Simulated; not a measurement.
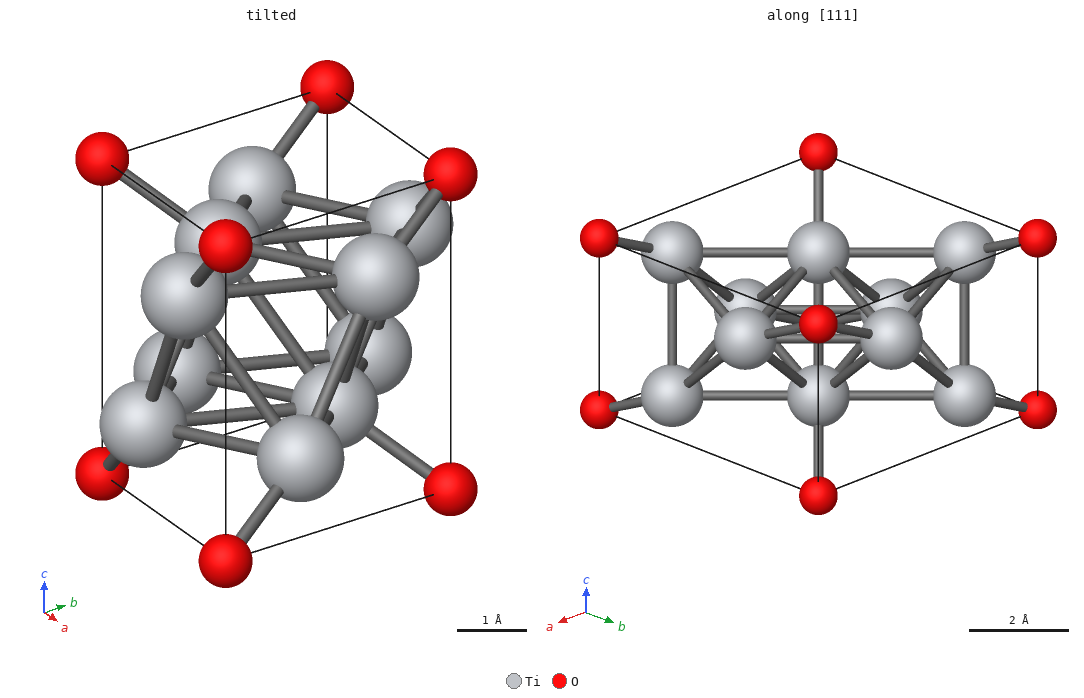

The figure gives a ball-and-stick picture of the atoms, viewed slightly off an axis and along [111]. The parallelepiped is the conventional unit cell.

This is Ti6O. It belongs to space group P-31m (No. 162) and has a primitive hexagonal lattice. Counting shared atoms by their share gives 6 Ti, 1 O, or 7 atoms. The numbers of neighbours within bonding distance are Ti 13 and O 6.

Provenance: a structure as deposited in the Crystallography Open Database. Earlier steps of the study may have refined or changed the cell and positions. It was run through an electronic-structure code as a DFT input.

At this level of theory the cell isn't at rest (stretched, at -5 GPa), so its distances can differ from those at equilibrium, the more so the softer the solid.

The PBEsol single point behind this (7 atoms in its input) took 49 s on 2 threads of Intel Xeon at 2.5 GHz (Skylake/Cascade Lake), with a peak memory of 0.73 GiB. The host was shared with other jobs. The program was a development build.
